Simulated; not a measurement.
# Lattice dynamics of ZnSe (Stilleite, F-43m), part 2 of 3

Wanted: phonon frequencies of ZnSe (Stilleite, F-43m) and what follows from them.

DFT LDA, scalar-relativistic, plane waves, norm-conserving pseudopotentials.

So far. Step 3 (Tight relaxation): The forces vanish by symmetry and the pressure is -0.002 GPa, within the tolerances set. The cell now holds 21.56 Å³/atom. The relaxed cell has a = 5.567 Å (conventional setting).

**4. Linear response at the zone centre**

The zone centre comes first: it holds the modes that light can see, as far as symmetry allows. The response to a homogeneous field gives the Born charges and the dielectric tensor, and its change with displacement the Raman tensors.

File input.yaml:

```yaml
crystal:
  lattice:
    - [0.0, 2.7833494746, 2.7833494746]
    - [2.7833494746, 0.0, 2.7833494746]
    - [2.7833494746, 2.7833494746, 0.0]
  atoms:
    - { symbol: Zn, position: [0.0, 0.0, 0.0] }
    - { symbol: Se, position: [0.25, 0.25, 0.25] }
kpoints:
  mp_grid: { grid: [8, 8, 8] }
hamiltonian:
  xc: lda
  pseudopotentials: { kind: nc }
scf:
  occupations: { method: fixed }
output:
  eigenvalues: true
phonons:
  method: dfpt
  dielectric: true
  rigid_motions: translations
  raman: true
```

Started as:

```bash
$ dft run input.yaml --threads 4 --pin off --max-ram 7168MiB --backend cpu --events-out ev --progress --plain --runs-dir out
```

The program printed:

```text
[...]
Crystal: 2 atoms, lattice volume = 43.125 Å³
Basis set: ecut = 1170.089609 eV, 3839 PW (Γ), exchange–correlation on 90×90×90 points (8 copies of the dense FFT grid, shifted against one another)
Bands: 22, of which v1, the nominal top of the filled ones, is band 18 counted from 1 (17 counted from 0)
Symmetry: 24 space group operations
k-points: 95 of 512 (irreducible under 4 space group operations, time reversal used)
[...]
SCF iter   1: F=—  HF=-8985.107151 eV  |F-HF|=—  |Δ(HF+E_count)|=         —  Δρ=9.47e-2  dr2=3.10e0  ethr=3.10e-3  ⟨swp⟩=4.7  Hψ=8171  notcnv=0  defer=182
[...]
SCF iter   9: F=-8983.905454 eV  HF=-8983.905454 eV  |F-HF|=1.09e-11  |Δ(HF+E_count)|=  9.09e-12  Δρ=2.31e-7  dr2=9.12e-12  ethr=1.00e-12  ⟨swp⟩=8.7  Hψ=13575  notcnv=0
SCF 1 converged in 9 iterations: F = -8983.905454 eV  dr2 = 9.12e-12
DFPT response loops at Γ: preconditioner auto → none (the input reference at scf.mixing.eps_inf says where Resta's filter doesn't serve); β = 0.50; Broyden in place of MSR1
── the response to a field inside a basis, on 10×10×10 k-points: an SCF that follows is theirs, and a resumed run solves both again ──
Bands: 19, of which v1, the nominal top of the filled ones, is band 18 counted from 1 (17 counted from 0)
k-points: 110
[...]
Eigensolver: Dense (110 Hₖ)
SCF iter   1: F=—  HF=-8983.892742 eV  |F-HF|=—  |Δ(HF+E_count)|=         —  Δρ=1.73e-4  dr2=2.50e-6  ethr=1.00e-1
[...]
SCF iter   6: F=-8983.892743 eV  HF=-8983.892743 eV  |F-HF|=3.64e-12  |Δ(HF+E_count)|=  2.18e-11  Δρ=1.59e-7  dr2=2.49e-12  ethr=1.00e-12
SCF 1 converged in 6 iterations: F = -8983.892743 eV  dr2 = 2.49e-12
[...]
WARN: field response: ε∞ stands inside a basis, on 10×10×10 points; the force constants stand on the 8×8×8 k-mesh, whose period is 10.64 times the interband length at k = (0.0000, 0.0000, 0.0000), direct gap 1.249 eV, under 14: take them and everything formed from them as unconverged, and compare with a denser kpoints.mp_grid
SCF converged after 9 iterations
Free energy (F): -8983.905454 eV
[...]
Internal energy: -8983.905454 eV  (E = F + TS)
E sigma→0 (E₀):  -8983.905454 eV
Fermi energy:    8.915196 eV
[...]
--- Band table (eV; the first three rows and the last of 95) ---
  k-point 0: bands = [... 14 lower, 2.4732, 8.9152, 8.9152, 8.9152, 10.1646, 14.6175, 14.6175, 14.6175]
  k-point 1: bands = [... 14 lower, 2.4714, 7.5007, 8.7457, 8.7457, 11.1912, 14.5712, 14.8910, 14.8910]
  k-point 2: bands = [... 14 lower, 2.4729, 5.6615, 8.3875, 8.3875, 11.6109, 15.2877, 15.2877, 15.4774]
  k-point 94: bands = [... 14 lower, 2.8186, 3.9001, 5.8922, 5.9594, 14.2674, 14.6104, 15.8515, 16.4819]
--- Phonons (Γ-DFPT): 2 representative perturbations + reference, on 95 of 512 k-points (Σ response iterations 6) ---
  k mesh reduced under 4 symmetry operations, with k and −k counted as one. Each operation leaves every solved perturbation unchanged. A smaller set is not considered because the run solves the response to a homogeneous field
  ASR residual: 4.065e-4 → 0.000e0 eV/Å²; symmetrization residual: 1.983e-5 eV/Å²
  ASR residual per site (eV/Å²): 3.26e-4 4.06e-4
  Γ frequencies (cm⁻¹): 0.00 0.00 0.00 218.63 218.63 218.63
  ε∞ (high-frequency dielectric tensor):
        7.523297     0.000000     0.000000
        0.000000     7.523297     0.000000
        0.000000     0.000000     7.523297
  ε⁰ (static dielectric tensor: ions relaxed, cell fixed):
       10.107349    -0.000000    -0.000000
       -0.000000    10.107349    -0.000000
       -0.000000    -0.000000    10.107349
  ε⁰ − ε∞ (ionic part):
        2.584052    -0.000000    -0.000000
       -0.000000     2.584052    -0.000000
       -0.000000    -0.000000     2.584052
  softest optical mode at Γ: 218.63 cm⁻¹; the repairs (sum rule, projections) moved no ω² at Γ by more than (1.38 cm⁻¹)²
  Born effective charges Z* (e; rows j = field, columns β = displacement):
    site 0:
         1.96768   -0.00000   -0.00000
        -0.00000    1.96768    0.00000
        -0.00000    0.00000    1.96768
    site 1:
        -1.96768    0.00000    0.00000
         0.00000   -1.96768   -0.00000
         0.00000   -0.00000   -1.96768
  Z* charge neutrality: 1.939e-4 e pre-enforcement
  solved inside a basis spanned on kpoints, on 10×10×10 k-points transformed towards the longest dipole: ε∞ is read to err by 2.0e-2, Z* by 2.1e-2 e (field_mesh: kpoints solves on kpoints); Z* is corrected for what the basis lacks
  Raman tensors (in the event stream and the table raman_tensors.tsv): an entry may err by 9.9e-3 Å², one of the second-order susceptibility by 6.3e-1 pm/V (basis, points and sum rule); their sum over the sites missed zero by 7.125e-5 Å² ahead of its enforcement
  optical modes at Γ without the LO–TO term, one row a degenerate level:
      ω (cm⁻¹)  modes    IR ((D/Å)²/amu)  static Raman (Å⁴/amu)  depolarisation
        218.63      3             7.4920                 1.5969           0.750
  optical modes at Γ + LO–TO along q̂ = [1.0000, 0.0000, 0.0000]:
      ω (cm⁻¹)  modes    IR ((D/Å)²/amu)  static Raman (Å⁴/amu)  depolarisation
        218.63      2             4.9947                 1.0646           0.750
        253.41      1             2.4973                17.8624           0.750
  optical modes at Γ + LO–TO along q̂ = [0.0000, 1.0000, 0.0000]:
      ω (cm⁻¹)  modes    IR ((D/Å)²/amu)  static Raman (Å⁴/amu)  depolarisation
        218.63      2             4.9947                 1.0646           0.750
        253.41      1             2.4973                17.8624           0.750
  optical modes at Γ + LO–TO along q̂ = [0.0000, 0.0000, 1.0000]:
      ω (cm⁻¹)  modes    IR ((D/Å)²/amu)  static Raman (Å⁴/amu)  depolarisation
        218.63      2             4.9947                 1.0646           0.750
        253.41      1             2.4973                17.8624           0.750
```

Wall time 9.8 min (4 threads of Arm Neoverse N1, shared host); peak memory 1.7 GiB; 35 min of CPU time.

This step gave:

| Property | Result |
| --- | --- |
| sum-rule residual before enforcement | 4.06e-4 eV/Å² |
| miss of the charge sum rule | 1.94e-4 e |
| estimated error of the dielectric tensor | 0.02016 |
| estimated error of the Born charges | 0.02067 e |
| point group | -43m |
| highest optical mode at the zone centre (no LO-TO term) | 218.6 cm⁻¹ |
| lowest optical zone-centre mode | 218.6 cm⁻¹ |
| mean high-frequency dielectric constant | 7.523 |
| largest Born charge (third of the trace) | 1.968 e |
| mean static dielectric constant | 10.11 |
| top of the zone-centre spectrum with the field | 253.4 cm⁻¹ |

Without the LO-TO term. Patterns of degenerate modes are one choice out of their space. The modes at Γ (shares of kinetic energy by element, %):

```tsv
mode	frequency (cm⁻¹)	symmetry	Zn %	Se %
1	0.0	acoustic	45	55
2	0.0	acoustic	45	55
3	0.0	acoustic	45	55
4	218.6	T2	55	45
5	218.6	T2	55	45
6	218.6	T2	55	45
```

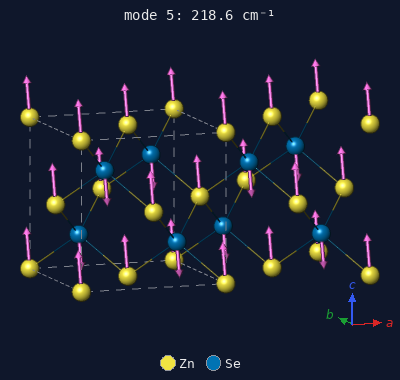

Displacement patterns of mode 5 at Γ; arrows are exaggerated. Bonds to atoms that aren't drawn are left out. 2×1×1 conventional cells are drawn. Some periodic images of atoms are drawn too.

Optical modes at the zone centre, without and with the macroscopic field of the longitudinal modes; each column is sorted by frequency, so a row need not hold one and the same mode. Modes with and without the field, by row:

```tsv
rank among optical modes	no field (cm⁻¹)	q along (1, 0, 0) (cm⁻¹)
1	218.6	218.6
2	218.6	218.6
3	218.6	253.4
```

Born charge (rows field, columns displacement) (e), principal values of the symmetric part by kind of site:

```tsv
atom	atoms with these values	low	middle	high	mean
Zn1	1	1.97	1.97	1.97	1.97
Se2	1	-1.97	-1.97	-1.97	-1.97
```

In full for Se2:

```
-1.97  0.00  0.00
 0.00 -1.97  0.00
 0.00  0.00 -1.97
```

High-frequency dielectric tensor:

```
7.52 0.00 0.00
0.00 7.52 0.00
0.00 0.00 7.52
```

Static dielectric tensor (ions relaxed, fixed cell):

```
10.11  0.00  0.00
 0.00 10.11  0.00
 0.00  0.00 10.11
```

Transverse modes. Infrared lines, with heights relative to the strongest:

```tsv
position (cm⁻¹)	label	relative intensity
219	T2	100
```

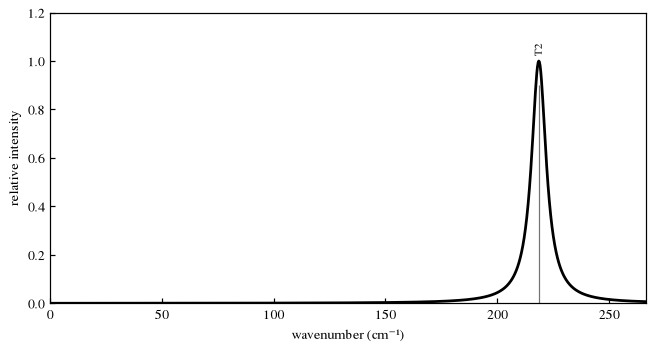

The infrared spectrum, broadened with Lorentzians of width 8 cm⁻¹; bars mark the lines.

Activity x (w_L - w)^4 (n + 1)/w, 532 nm, 300 K; the tensors are static ones, while 532 nm light lies above the computed direct gap, where resonance would change the heights; modes without the macroscopic field alone. Lines of the Raman spectrum (strongest = 100):

```tsv
position (cm⁻¹)	label	relative intensity
219	T2	100
```

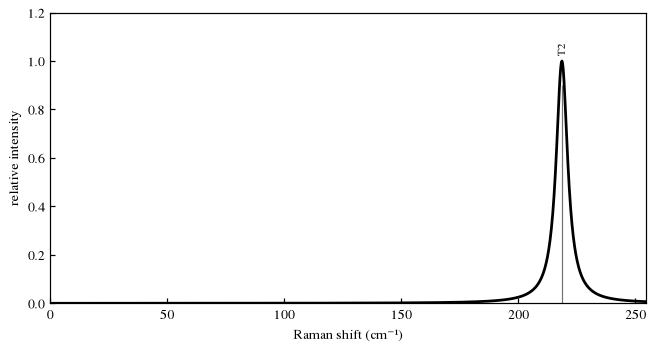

The Raman spectrum, broadened with Lorentzians of width 6 cm⁻¹; bars mark the lines.

Static second-order susceptibility (pm/V), twice the coefficient d of second-harmonic generation. Second order susceptibility, by row:

```tsv
field along	xx	yy	zz	yz	xz	xy
x	0	0	0	60.59	0	0
y	0	0	0	0	60.59	0
z	0	0	0	0	0	60.59
```

Before it was imposed, the acoustic sum rule was missed by 4.1e-4 eV/Å² and the charge sum rule by 1.9e-4 e. Small misses are needed for a sound result but don't prove that mesh and cutoff are converged. The lowest optical mode is real, 219 cm⁻¹.

The log warns of the k mesh: “the force constants stand on the 8×8×8 k-mesh, whose period is 10.64 times the interband length at k = (0.0000, 0.0000, 0.0000), direct gap 1.249 eV, under 14: take them and everything formed from them as unconverged”.

**5. The dispersion**

Stability and thermal properties need the whole zone. Linear response on a 4×4×4 q mesh gives force constants as far as a supercell of that size would, and the tensors from the zone-centre run are typed in so that the long-range dipole term is interpolated apart.

input.yaml, the sections that differ from step 4:

```yaml
phonons:
  method: dfpt
  qmesh: [4, 4, 4]
  temperatures: { t_max: 1000, t_step: 50 }
  qpath:
    path:
      - [[0.0, 0.0, 0.0], [-0.5, -0.5, 0.0], [-0.375, -0.375, 0.25]]
      - [[-0.375, 0.0, 0.375], [0.0, 0.0, 0.0], [0.0, 0.0, 0.5], [-0.5, -0.25, 0.25], [-0.5, -0.5, 0.0]]
    npoints: 10
  non_analytic_term:
    high_frequency_dielectric_tensor: [[7.5233, 0.0, 0.0], [0.0, 7.5233, 0.0], [0.0, 0.0, 7.5233]]
    born_effective_charges:
      - { species: Zn, tensor: [[1.9677, 0.0, 0.0], [0.0, 1.9677, 0.0], [0.0, 0.0, 1.9677]] }
      - { species: Se, tensor: [[-1.9677, 0.0, 0.0], [0.0, -1.9677, 0.0], [0.0, 0.0, -1.9677]] }
    source: "zone-centre run at this cell"
# crystal, kpoints, hamiltonian, scf, output: as in step 4
```

The program printed:

```text
Warning: phonons: the dynamical matrix that this run interpolates holds no multipole term above the dipole-dipole one, and a site of this crystal is no centre of inversion, so its interpolated transverse optical and acoustic branches and sound speeds can stay off near Gamma, and the density of states and the thermodynamics with them. What a run solves at a wave vector of phonons.qpoints, Gamma apart, where the deck admits one, is free of this, and under fd what a larger phonons.supercell samples
[...]
Crystal: 2 atoms, lattice volume = 43.125 Å³
Basis set: ecut = 1170.089609 eV, 3839 PW (Γ), exchange–correlation on 90×90×90 points (8 copies of the dense FFT grid, shifted against one another)
Bands: 22, of which v1, the nominal top of the filled ones, is band 18 counted from 1 (17 counted from 0)
Symmetry: 24 space group operations
k-points: 29 of 512 (time reversal used)
[...]
SCF iter   1: F=—  HF=-8985.107136 eV  |F-HF|=—  |Δ(HF+E_count)|=         —  Δρ=9.47e-2  dr2=3.10e0  ethr=3.10e-3  ⟨swp⟩=4.8  Hψ=2502  notcnv=0  defer=53
[...]
SCF iter   9: F=-8983.905454 eV  HF=-8983.905454 eV  |F-HF|=7.28e-12  |Δ(HF+E_count)|=  2.36e-11  Δρ=2.27e-7  dr2=8.93e-12  ethr=1.00e-12  ⟨swp⟩=6.8  Hψ=4232  notcnv=0
SCF 1 converged in 9 iterations: F = -8983.905454 eV  dr2 = 8.93e-12
NSCF: frozen V_eff on 29 k-points
[...]
DFPT response loops at q = (0, 0, 0) (fractional): preconditioner auto → none (the input reference at scf.mixing.eps_inf says where Resta's filter doesn't serve); β = 0.50; Broyden in place of MSR1
[...]
SCF converged after 9 iterations
Free energy (F): -8983.905454 eV
[...]
Internal energy: -8983.905454 eV  (E = F + TS)
E sigma→0 (E₀):  -8983.905454 eV
Fermi energy:    8.915196 eV
[...]
--- Band table (eV; the first three rows and the last of 29) ---
  k-point 0: bands = [... 14 lower, 2.4732, 8.9152, 8.9152, 8.9152, 10.1646, 14.6175, 14.6175, 14.6175]
  k-point 1: bands = [... 14 lower, 2.4714, 7.5007, 8.7457, 8.7457, 11.1912, 14.5712, 14.8910, 14.8910]
  k-point 2: bands = [... 14 lower, 2.4729, 5.6615, 8.3875, 8.3875, 11.6109, 15.2877, 15.2877, 15.4774]
  k-point 28: bands = [... 14 lower, 2.8186, 3.9001, 5.8922, 5.9594, 14.2674, 14.6104, 15.8515, 16.4819]
--- Phonons (Γ-DFPT): 2 representative perturbations + reference (Σ response iterations 6) ---
  ASR residual: 3.609e-4 → 0.000e0 eV/Å²; symmetrization residual: 1.713e-4 eV/Å²
  ASR residual per site (eV/Å²): 3.61e-4 2.81e-4
  Γ frequencies (cm⁻¹): 0.00 0.00 0.00 218.62 218.62 218.62
--- Phonons (arbitrary-q DFPT): 8 irreducible q on the 4×4×4 mesh ---
  q = [0.0000, 0.0000, 0.0000] (star 1, of the zone-centre solve; hermiticity 5.45e-5, symmetrization 1.12e-14): -0.00 0.00 0.00 218.62 218.62 218.62
  q = [0.0000, 0.0000, 0.2500] (star 8, 2 solved perturbations on 288 of 512 k-point pairs; hermiticity 2.28e-6, symmetrization 1.21e-12, the responses' own estimated error 1.5e-4 eV/Å²): 43.97 43.97 115.68 218.99 218.99 242.71
[...]
q = [0.0000, 0.2500, 0.2500] (star 6, 4 solved perturbations in 528 linear systems a pass and spin channel, the states on 164 of 512 k-point pairs; hermiticity 1.91e-6, symmetrization 4.97e-13, the responses' own estimated error 1.4e-4 eV/Å²): 61.06 61.06 118.48 219.46 219.46 243.70
[...]
sum rule: each row above includes the acoustic sum rule's correction from the zone centre's row sums; it moved no ω² by more than (1.23 cm⁻¹)²
  mesh force constants: q→R imaginary residual 1.76e-18; ASR residual 3.609e-4 → 0.000e0 eV/Å²; symmetrization residual 2.887e-15 eV/Å²
  interpolated dispersion: 63 rows × 6 modes
  density of states and harmonic sums: on the 20×20×20 q-mesh, interpolated from the force constants of a 4×4×4 supercell (with the dipole–dipole term of supplied tensors)
  largest difference from the sums on the solved wave vectors: F 1.12e-2 eV, S 1.52e-5 and C_V 4.00e-6 eV/K
  zero-point energy: 0.059576 eV/cell   skipped modes (ω ≤ 0): 3   left out of the sums: 6.25e-5 of the cell's modes: C_V's classical limit lies that fraction below 3 k_B per atom; for a crystal, a wire or a layer, F and S can be off by more, and a phonons.interpolated_qmesh denser along its periods is the remedy for the sampling
```

The job ended after 11 min (4 threads; peak memory 3.6 GiB).

Numbers from this step:

- sum-rule residual before enforcement: 3.61e-4 eV/Å²
- lowest frequency on the path: 0 cm⁻¹
- highest frequency on the path or at a solved wavevector: 253.4 cm⁻¹
- mean frequency: 160.2 cm⁻¹
- Debye temperature (second moment): 325 K
- logarithmic mean frequency: 140.4 cm⁻¹
- lowest mode on the q mesh (acoustic modes at Γ apart): 43.97 cm⁻¹
- zero-point energy per atom: 29.79 meV
- heat capacity at 300 K: 23.55 J/(mol atoms K)
- vibrational entropy at 300 K: 35.53 J/(mol atoms K)

Frequencies (cm⁻¹) solved at each irreducible wavevector; negative means imaginary. Frequencies by wavevector, by row:

```tsv
q in reciprocal lattice units	star	mode 1	mode 2	mode 3	mode 4	mode 5	mode 6
0 0 0	1	0	0	0	218.6	218.6	218.6
0 0 0.25	8	44	44	115.7	219	219	242.7
0 0 -0.5	4	54	54	175.1	220.7	220.7	221.1
0 0.25 0.25	6	61.1	61.1	118.5	219.5	219.5	243.7
0 0.25 -0.5	24	67.2	88.3	163	213.3	221.2	232.5
0 0.25 -0.25	12	61.7	88.8	146.6	215.2	219.1	236.3
0 -0.5 -0.5	3	70.1	70.1	199.9	205.4	223.7	223.7
0.25 -0.5 -0.25	6	84.3	94.8	185.6	186	225.2	234.8
```

Interpolated from a 4×4×4 q mesh, with the LO-TO term (at Γ the limit along the path; where Γ stands inside the path, tables give the limit on arrival). Phonon branches along the path, in cm⁻¹:

```tsv
point	branch 1	branch 2	branch 3	branch 4	branch 5	branch 6
Γ	0	0	0	219	219	253
X	70	70	200	206	224	224
U	70	92	183	198	222	235
jump to K	70	92	183	198	222	235
Γ	0	0	0	219	219	253
L	54	54	175	221	221	221
W	84	95	186	186	225	235
X	70	70	200	206	224	224
```

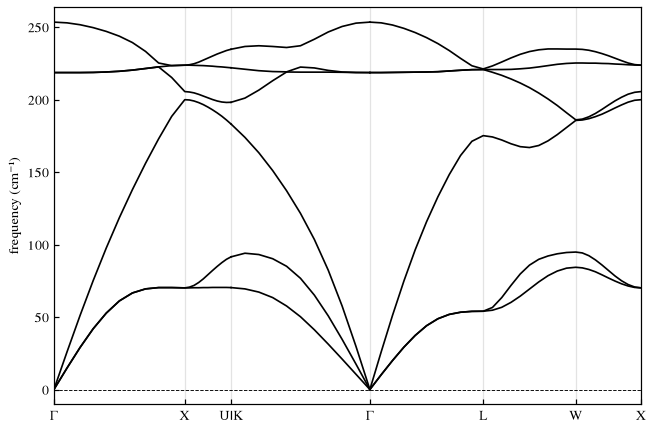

Phonon branches along the path.

The phonon density of states has structure finer than the step of the table below, so its rows give means over 10 cm⁻¹, whole bins alone (the curve runs from 1 to 253 cm⁻¹). Peaks (cm⁻¹: height): 71.0: 0.0846, 221.0: 0.284, 235.0: 0.132.

Tetrahedra on a 20×20×20 mesh, mean over bins of 2 cm-1. Interpolated from a 4×4×4 q mesh. Table of phonon density of states by wavenumber; means over each step:

```tsv
wavenumber (cm⁻¹)	phonon density of states (1/cm⁻¹/cell)
10	2.8e-4
20	0.00128
30	0.00322
40	0.00669
50	0.0164
60	0.0383
70	0.0603
80	0.0417
90	0.0369
100	0.00258
110	0.00331
120	0.00450
130	0.00611
140	0.00837
150	0.0118
160	0.0190
170	0.0248
180	0.0104
190	0.00575
200	0.0171
210	0.0286
220	0.151
230	0.0646
240	0.0313
```

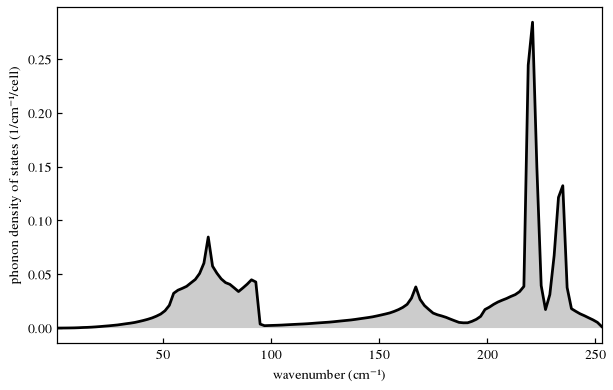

Phonon density of states against wavenumber.

(Part 2 of 3 ends here.)

[Logs are printed without paths, hosts, clocks, repeated set-up lines and the standing remarks that a program may print on its own settings, such as how far it seeks lower states.]

[Hosts, paths, dates, database ids (printed as entryN), source tags and the programs' standing remarks are cut or masked in the printed files.]
